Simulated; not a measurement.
# The self-interstitial B_i (6-fold void) in B (R-3m) at charge +1, part 2 of 2

One charge state (+1) of a self-interstitial in B (R-3m), run in a cell of 96 host atoms with 1 B put in.

Plane-wave PAW DFT, PBEsol, HSE06 and PBE0; relaxation and single points of a defect supercell at fixed charge in a uniform background.

So far. Step 2 (Relaxation, PBEsol): Among the atoms that came to bonding distance: B10–B97 1.78 Å (from 2.12); B97–B13 1.70 Å (from 2.58); B97–B26 1.70 Å (from 2.58).

In doubt: a hybrid run on one k-point, which bears on gaps, levels and energies.

## 3. Geometry, HSE06

Level of this step: plane-wave PAW DFT, HSE06; relaxation of all atoms of a supercell at fixed charge in a uniform background; PAW set soft_1.

A change of functional changes the forces, most of all where a carrier localises, so the structure is relaxed again under HSE06.

File qp1.hrelax/input.yaml:

```yaml
crystal:
  checkpoint: "../qp1.relax.run"
  host: checkpoint
total_charge: 1
basis:
  ecutwfc: 420
  xc_grid: 2
hamiltonian:
  xc: hse06
  pseudopotentials: { kind: paw, paw: { folder: soft_1 } }
kpoints:
  mp_grid: { grid: [1, 1, 1], shift: [0.25, 0.25, 0.25] }
scf:
  occupations: { method: fixed }
  max_iter: 80
output:
  forces: true
  charged_corrections:
    epsilon: [10.4, 10.4, 7.74]
    static_epsilon: [10.58, 10.58, 7.78]
    defect_position: [0.25, 0.25, 0.25]
relax:
  f_tol: 0.03
  max_steps: 40
  escape_saddle: false
checkpoint:
  read: "../qp1.relax.run"
  write: "../qp1.hrelax.run"
  compress: false
  write_wavefunctions: true
  write_every: 100000
```

Run with:

```sh
$ dft run input.yaml --threads 8 --pin off --max-ram 18841MiB --backend cpu --events-out ev --progress --plain --runs-dir out
```

Numbers of over 12 decimals in the logs are rounded to 6 here.

Output:

```text
[...]
Warning: kpoints.mp_grid.shift: disabling space-group detection — at a shift other than 0 and half a step a hybrid functional's run that is held to the crystal's symmetry can end above its lowest state, and by default nothing tells of it, so the full k-mesh [...]
Warning: checkpoint.read: hamiltonian.xc differs: saved pbesol, current hse06; the SCF iterates under this deck's functional from the saved state
crystal.checkpoint: the structure is that of <dir>, a `relax` run, at its step 16: its result, under pbesol at a charge of 1 e; 97 atoms read, 0 with a starting moment; this deck's functional is hse06; crystal.structure_sha256 for this input is
exact exchange: scf.exx.singularity resolves to wigner_seitz, which cuts the screened interaction at the faces of the exchange supercell's Wigner-Seitz cell, so that each pair interacts once, at the shortest of its separations (the periodic images that this [...]
[...]
davidson cushion auto → on  (no smearing: the cushion is to keep the highest requested band from converging to the state above it; pin scf.eigensolver.cushion to override)
Crystal: 97 atoms, lattice volume = 686.379 Å³
Basis set: ecut = 420 eV, 13449 PW (Γ), exchange–correlation on 144×144×144 points (8 copies of the dense FFT grid, shifted against one another)
Bands: 242, of which v1, the nominal top of the filled ones, is band 145 counted from 1 (144 counted from 0)
Symmetry: 1 space group operations
k-points: 1
[...]
iter 1 solved again at ethr=2.23e-5 eV; its pass at ethr=1.00e-1 eV (dr2=6.46e-2 eV) is discarded
[...]
SCF iter   9: F=-15128.509111 eV  HF=-15128.509111 eV  |F-HF|=1.38e-8  |Δ(HF+E_count)|=   1.91e-7  Δρ=3.70e-6  dr2=7.92e-8  ethr=2.53e-10  ⟨swp⟩=4.0  Hψ=629  notcnv=0
SCF 1 converged in 9 iterations: F = -15128.509111 eV  dr2 = 7.92e-8
[...]
Exchange kernel: α = 0.2500, screened, ω = 0.2079 Å⁻¹, Wigner–Seitz truncation, v(0) = 852.0736 eV·Å³, q-mesh 1×1×1, nearest image of the exchange supercell L = 9.75 Å, pair-density grid 40×40×40, without the augmentation charges, whose exchange is taken in [...]
Frozen-core exchange: fock
[...]
SCF iter  10: F=-15138.902100 eV  HF=-15138.902102 eV  |F-HF|=1.53e-6  |Δ(HF+E_count)|=   3.34e-5  Δρ=1.86e-5  dr2=6.16e-6  ethr=3.40e-9  ⟨swp⟩=4.0  Hψ=844  notcnv=0
SCF 2 stopped early in 10 iterations: F = -15138.902100 eV  dr2 = 6.16e-6
  Residual-converged pass: ⟨swp⟩=3.0  Hψ=468  notcnv=0  max |occ|·‖R‖ = 4.6e-6 eV (tolerance 6.7e-6 eV)  dr2=6.16e-6  dr2_onsite=2.28e-8  max |Δocc| = 0.0e0
hybrid outer 1: dexx = +7.072e-2 eV, tail = 2.59e-5 eV
SCF iter   1: F=—  HF=-15138.902266 eV  |F-HF|=—  |Δ(HF+E_count)|=         —  Δρ=2.13e-5  dr2=4.52e-6  ethr=4.46e-8  ⟨swp⟩=6.0  Hψ=581  notcnv=0
[...]
SCF iter   5: F=-15138.902266 eV  HF=-15138.902266 eV  |F-HF|=3.53e-9  |Δ(HF+E_count)|=   1.13e-8  Δρ=1.05e-6  dr2=2.14e-8  ethr=2.05e-11  ⟨swp⟩=4.0  Hψ=625  notcnv=0
SCF 3 converged in 5 iterations: F = -15138.902266 eV  dr2 = 2.14e-8
[...]
hybrid outer 2: dexx = +8.813e-7 eV, tail = 4.43e-8 eV, Δε = 8.84e-4 eV (about 4.56e-5 eV left of the loop's levels), ΔF = 2.08e-3 eV/Å (tail 4.90e-4)
WARN: the filled states extend beyond the cell (their overlap across the Brillouin zone is 0.358, against 0 in a metal and nearly 1 for localised states). With one k-point a hybrid's gap, moments and forces can then be wrong. [...]
relax step   1: F+E_penalty+E_count = -15138.90226618 eV  Δ(F+E_penalty+E_count) = +0.000e0 eV  max|allowed force component| = 2.497e-1 eV/Å  Δτ_max = 0.0000 Å  (24 SCF iters, accepted)
[...]
relax step   2: F+E_penalty+E_count = -15138.92309372 eV  Δ(F+E_penalty+E_count) = -2.083e-2 eV  max|allowed force component| = 2.093e-1 eV/Å  Δτ_max = 0.0049 Å  (11 SCF iters, dr2 threshold 3.90e-6 eV, accepted)
relax step   3: F+E_penalty+E_count = -15138.93081852 eV  Δ(F+E_penalty+E_count) = -7.725e-3 eV  max|allowed force component| = 1.255e-1 eV/Å  Δτ_max = 0.0077 Å  (11 SCF iters, dr2 threshold 2.74e-6 eV, accepted)
relax step   4: F+E_penalty+E_count = -15138.93197109 eV  Δ(F+E_penalty+E_count) = -1.153e-3 eV  max|allowed force component| = 8.750e-2 eV/Å  Δτ_max = 0.0042 Å  (8 SCF iters, dr2 threshold 5.66e-6 eV, accepted)
relax step   5: F+E_penalty+E_count = -15138.93333717 eV  Δ(F+E_penalty+E_count) = -1.366e-3 eV  max|allowed force component| = 2.846e-2 eV/Å  Δτ_max = 0.0105 Å  (11 SCF iters, dr2 threshold 2.75e-6 eV, accepted)
[...]
relax step   6: F+E_penalty+E_count = -15138.93333767 eV  Δ(F+E_penalty+E_count) = -4.944e-7 eV  max|allowed force component| = 2.814e-2 eV/Å  Δτ_max = 0.0000 Å  (5 SCF iters, accepted)
hybrid SCF converged: 2 outer / 5 inner (+0 warm-up), last move |dexx| = 1.08e-9 eV, tail = 2.20e-8 eV
Stability not checked: this state was not tested for a lower state beside it, because the functional holds exact exchange (a hybrid, or Hartree-Fock), whose exchange loop this test does not read (fock_operator; see scf.lower_state_search)
Free energy (F): -15138.933338 eV
[...]
Internal energy: -15138.933338 eV  (E = F + TS)
E sigma→0 (E₀):  -15138.933338 eV
Fermi energy:    9.297314 eV
[...]
--- Forces (eV/Å), atoms counted from 1 ---
  atom   1  B      0.00203131     0.00002855    -0.00089604
  atom   2  B      0.00084543     0.00167618    -0.00066287
  [... 4 atoms left out ...]
  atom   7  B      0.00293851    -0.00042513    -0.00075862
  atom   8  B      0.00115599     0.00560859    -0.00052536
  atom   9  B     -0.00966267    -0.00617642     0.00123104
  atom  10  B      0.01572053     0.01009422     0.02814236
  atom  11  B     -0.00265427     0.00232067    -0.00046826
  atom  12  B      0.00004125    -0.00378062    -0.00000686
  [... 2 atoms left out ...]
  atom  15  B      0.00002772     0.00084168     0.00083133
  [... 11 atoms left out ...]
  atom  27  B      0.00077783    -0.00030675     0.00086342
  [... 25 atoms left out ...]
  atom  53  B      0.00040253     0.00485601    -0.00009292
  [... 43 atoms left out ...]
  atom  97  B      0.00359571    -0.00107646     0.00522337
  max |Σ_I F_I| component: 1.05e-5 eV/Å
[...]
--- Band table (eV) ---
[...]
guard bands above this table: 22 of the run's 242 bands. The solve was not asked for them (output.publish_guard_bands: true or output.eigenvalues: true publishes all)
--- Relaxed structure (6 steps of the walk, 6 accepted, 0 SCFs on fresh bases) ---
  F+E_penalty+E_count = -15138.93333767 eV   max|allowed force component| = 2.814e-2 eV/Å
  atoms:
    - { symbol: B, position: [0.006974, 0.325451, 0.004526] }
    - { symbol: B, position: [0.006968, 0.004057, 0.325912] }
    [... 4 atoms left out ...]
    - { symbol: B, position: [0.115802, 0.310541, 0.111991] }
    - { symbol: B, position: [0.115781, 0.111503, 0.311019] }
    - { symbol: B, position: [0.321021, 0.105148, 0.105594] }
    - { symbol: B, position: [0.190611, 0.375108, 0.375571] }
    - { symbol: B, position: [0.398191, 0.184792, 0.384538] }
    - { symbol: B, position: [0.398199, 0.384069, 0.185248] }
    [... 2 atoms left out ...]
    - { symbol: B, position: [0.329187, 0.007305, 0.502771] }
    [... 11 atoms left out ...]
    - { symbol: B, position: [0.329189, 0.502316, 0.007764] }
    [... 25 atoms left out ...]
    - { symbol: B, position: [0.992282, 0.172464, 0.491190] }
    [... 43 atoms left out ...]
    - { symbol: B, position: [0.090233, 0.322262, 0.322647] }
```

Wall time 4.6 min (8 threads of Arm Neoverse V2, shared host); peak memory 2 GiB; 36 min of CPU time.

Step by step:

```
step  energy less that of the first step (eV)  largest force component (eV/Å)
   1                                   0.0000                          0.2497
   2                                  -0.0208                          0.2093
   3                                  -0.0286                          0.1255
   4                                  -0.0297                          0.0875
   5                                  -0.0311                          0.0285
   6                                  -0.0311                          0.0281
```

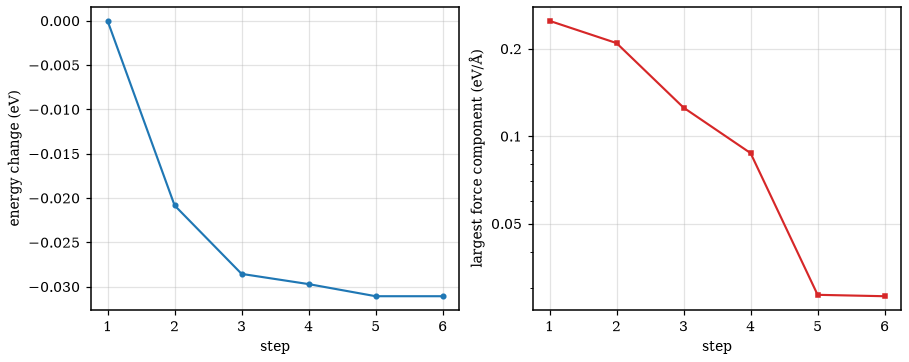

Energy and largest force along the relaxation.

The atoms that moved most (Å):

```
atom      dx      dy      dz  length
 B97  -0.006  -0.006   0.024   0.025
 B10   0.006   0.002  -0.017   0.019
  B7  -0.009   0.001  -0.012   0.015
  B8  -0.007  -0.009  -0.008   0.014
 B13  -0.012  -0.003  -0.002   0.012
 B26  -0.007  -0.009  -0.002   0.012
 B12   0.009   0.003   0.004   0.011
 B32   0.006  -0.008  -0.003   0.011
```

The largest force component ends at 0.0281 eV/Å, within the tolerance of 0.03 eV/Å. The energy fell by 0.03 eV.

Neighbours of B97 at the end:

```
atom  distance (Å)
 B26         1.690
 B13         1.690
 B10         1.738
 B54         1.791
 B53         1.792
  B7         2.055
  B8         2.056
 B16         2.690
 B28         2.691
 B60         2.693
 B59         2.693
```

## 4. Single point

This run also reports how far each state near the gap is spread.

File qp1.hyb/input.yaml:

```yaml
crystal:
  checkpoint: "../qp1.hrelax.run"
  host: checkpoint
total_charge: 1
basis:
  ecutwfc: 420
  xc_grid: 2
hamiltonian:
  xc: hse06
  pseudopotentials: { kind: paw, paw: { folder: soft_1 } }
kpoints:
  mp_grid: { grid: [1, 1, 1], shift: [0.25, 0.25, 0.25] }
scf:
  occupations: { method: fixed }
  max_iter: 80
output:
  forces: true
  charged_corrections:
    epsilon: [10.4, 10.4, 7.74]
    static_epsilon: [10.58, 10.58, 7.78]
    defect_position: [0.25, 0.25, 0.25]
  eigenvalues: true
  eigenstates: { localisation: true }
  populations: true
checkpoint:
  read: "../qp1.hrelax.run"
  write: "../qp1.hyb.run"
  compress: false
  write_wavefunctions: false
  write_every: 100000
```

Output:

```text
Error: inconsistent input (output.charged_corrections.static_epsilon): in a host of one element the moves of its sublattices along the charge's field cancel in the sum by which one of two constants is taken: a run that moves no atom types one constant, with [...]
```

Wall time 0.26 s (8 threads); peak memory 0.13 GiB.

The program refused the input before any cycle.

The program's message: “Error: inconsistent input (output.charged_corrections.static_epsilon): in a host of one element the moves of its sublattices along the charge's field cancel in the sum by which one of two constants is …”

## 5. Single point, PBE0

PBE0 on the same structure is run to see how far the result rests on the functional; the sampling changes too, to a 2×2×2 shifted mesh, so differences hold both changes.

The sampling is now a 2×2×2 shifted mesh.

File qp1.hyb2/input.yaml:

```yaml
crystal:
  checkpoint: "../qp1.hrelax.run"
  host: checkpoint
total_charge: 1
basis:
  ecutwfc: 420
  xc_grid: 2
hamiltonian:
  xc: pbe0
  pseudopotentials: { kind: paw, paw: { folder: soft_1 } }
kpoints:
  mp_grid: { grid: [2, 2, 2], shift: [0.5, 0.5, 0.5] }
scf:
  occupations: { method: fixed }
  max_iter: 80
output:
  forces: true
  charged_corrections:
    epsilon: [10.4, 10.4, 7.74]
    static_epsilon: [10.58, 10.58, 7.78]
    defect_position: [0.25, 0.25, 0.25]
  eigenvalues: true
checkpoint:
  read: "../qp1.hrelax.run"
  write: "../qp1.hyb2.run"
  compress: false
  write_wavefunctions: false
  write_every: 100000
```

Output:

```text
Error: inconsistent input (output.charged_corrections.static_epsilon): in a host of one element the moves of its sublattices along the charge's field cancel in the sum by which one of two constants is taken: a run that moves no atom types one constant, with [...]
```

Run time: 0.24 s. Hardware: 8 threads; peak memory 0.13 GiB.

The program refused the input before any cycle.

The program's message: “Error: inconsistent input (output.charged_corrections.static_epsilon): in a host of one element the moves of its sublattices along the charge's field cancel in the sum by which one of two constants is …”

## 6. Results

```
charge                                                                 : +1
total moment                                                           : none, the run has no spin polarisation
energy gained in the first finished relaxation of this state as set up : 4.46 eV, from the start as set up
largest displacement from the places given at the start (HSE06)        : 1.33 Å, counted against the far atoms
neighbours of B97 (HSE06)                                              : B 1.69, B 1.69, B 1.74, B 1.79, B 1.79, B 2.06, B 2.06 Å
```

**Reading.** At charge +1 the cell relaxes by 4.46 eV from its start (a figure that depends in part on that start) in its first finished relaxation; after the last one (HSE06) atoms stand up to 1.33 Å from the places given at the start. The energy fell by 4.459 eV from the randomly displaced start; against the sites as typed, B97 ends farthest off, by 1.31 Å, once the mean shift is taken out. B97 ends 1.31 Å from where it was put, so the defect's name tells the start alone. Under HSE06, first to last step the energy falls by 0.031 eV; the largest move, 0.025 Å, is that of B97. The character of the states at the filling edge was not obtained, because no run with that analysis finished for this charge. Limits: one k-point off the zone centre stands for the whole zone.

[Logs are printed without paths, hosts, clocks, repeated set-up lines and the standing remarks that a program may print on its own settings, such as how far it seeks lower states.]

[Hosts, paths, dates, database ids (printed as entryN), source tags and the programs' standing remarks are cut or masked in the printed files.]

[A defect's name tells the site on which it was built; relaxed atoms can leave that site.]

[For some hosts the program warned that the k-mesh of the response run may be too coarse for force constants and the static dielectric constant; such warnings are not shown here.]
